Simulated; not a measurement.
# Optical absorption of Ba₂NH by PBE, LDA and r²SCAN

Ba₂NH, trigonal, space group R3̄m (No. 166), with a = 4.026 Å and c = 20.493 Å. The same cell was run with PBE, LDA and r²SCAN on 8 × 8 × 8 k-points, from independent transitions between the bands. The plot shows ε₂ for a field across the optic axis.

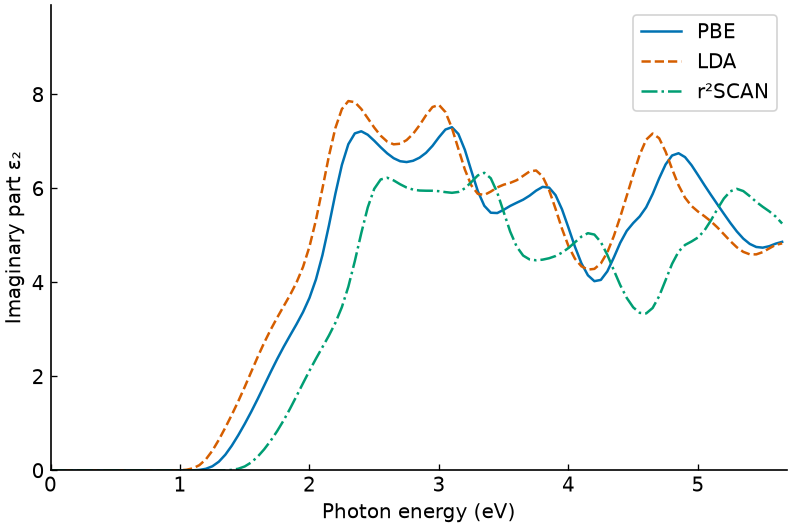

| functional | smallest vertical gap (eV) | ε∞, field across the optic axis |
| --- | --- | --- |
| PBE | 1.38 | 7.24 |
| LDA | 1.28 | 7.72 |
| r²SCAN | 1.61 | 6.38 |

r²SCAN opens the widest vertical gap, 1.61 eV, 0.33 eV more than LDA, and has the lowest ε∞. Small bumps can be left over from the k-mesh. The attraction between electron and hole is left out; it would move strength to lower energies. Local fields are left out. All of these functionals as a rule give too small a gap.

Values given without a source come from calculations.

What the underlying runs cost (SCF and optical response, Ba2HN, 4 atoms, k-mesh 7×7×7, dense mesh 8×8×8), all on 4 threads of Intel Xeon Platinum 8488C (Sapphire Rapids), shared host:

| level | cutoff | wall time |
| --- | --- | --- |
| PBE | 420 eV | 29 s |
| LDA | 420 eV | 32 s |
| r2SCAN | 500 eV | 52 s |
